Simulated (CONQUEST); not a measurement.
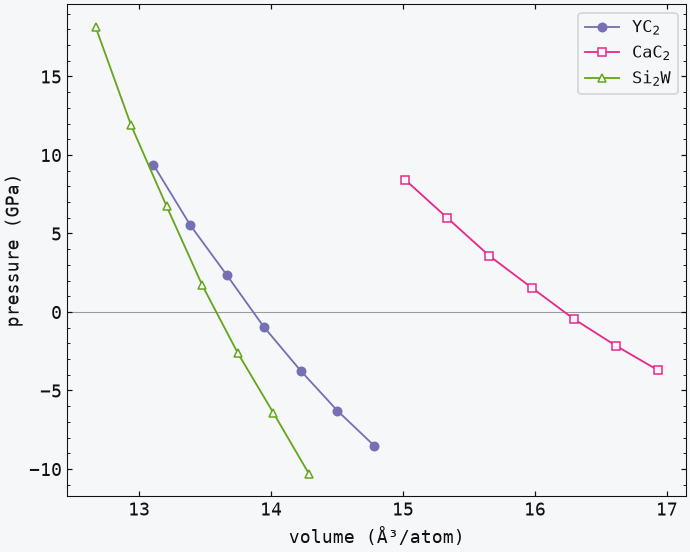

The figure shows the pressure against volume, with one curve for each compound, for CaC₂, Si₂W and YC₂ (all in space group I4/mmm (No. 139)).

Method: DFT in numerical atomic orbitals with pseudopotentials, no spin polarisation; energies at scaled volumes of the given cell, shape and fractions fixed, counted from the fit's minimum, third-order Birch-Murnaghan fit (CONQUEST 1.3). Level: PBEsol.

```tsv
setting	value
occupations	Fermi–Dirac
smearing width	0.05 eV
potentials	PseudoDojo NC PBEsol
```

Settings that differ: YC2: k mesh 7×7×5; CaC2: k mesh 7×7×4; Si2W: k mesh 8×8×4.

Q: Order the curves by fitted equilibrium volume, smallest first.

A: Si₂W 13.585, YC₂ 13.862, CaC₂ 16.224 Å³/atom.

Q: Order the curves by fitted bulk modulus, smallest first.

A: CaC₂ 93.8, YC₂ 150.7, Si₂W 224.6 GPa.

Caveats: shape and atomic fractions are frozen while scaling, which makes layered, chain and framework solids too stiff.

Time and hardware: 3 timed runs behind this (PBEsol equation of state) needed 10 to 18 min of wall time each, on one thread of Intel Xeon 6975P-C (Granite Rapids) or Intel Xeon Platinum 8488C (Sapphire Rapids). The hosts were shared with other jobs.
